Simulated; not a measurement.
# The crystal structure of Al₂CdS₄

Al₂CdS₄ (space group I4̄, No. 82), with a = 5.443 Å and c = 10.070 Å. The picture shows the structure after relaxing cell and atoms with LDA.

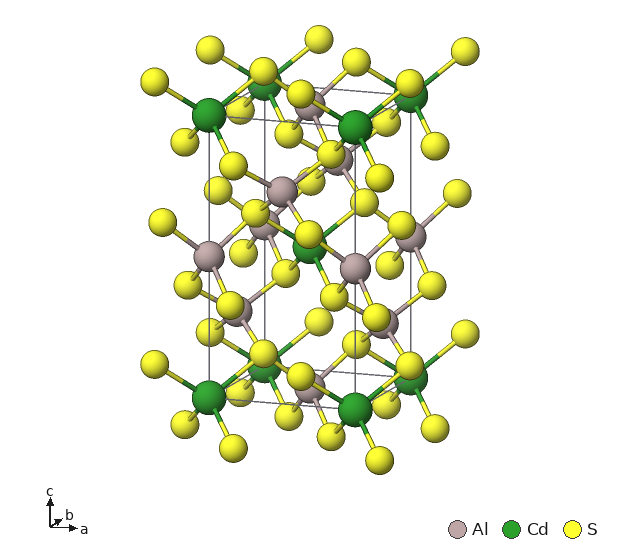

Thin lines mark the conventional cell. Atoms beyond the cell are drawn where they complete the neighbours of those inside.

**By how many S atoms is Al surrounded, and in which shape?** Four S, at the corners of a distorted tetrahedron, 2.25 Å away.

**By how many S atoms is Cd surrounded, and in which shape?** Four S, at the corners of a tetrahedron, 2.49 Å away.

**And seen from S: to which atoms is it bound?** To two Al and one Cd.

The structure is taken as given: this run doesn't tell whether it is the form that the compound takes at room conditions.

The run (cell relaxation, LDA, Al2CdS4, 7 atoms, k-mesh 7×7×7, cutoff 420 eV) took 96 s on 1 thread of Arm Neoverse V1, shared host.
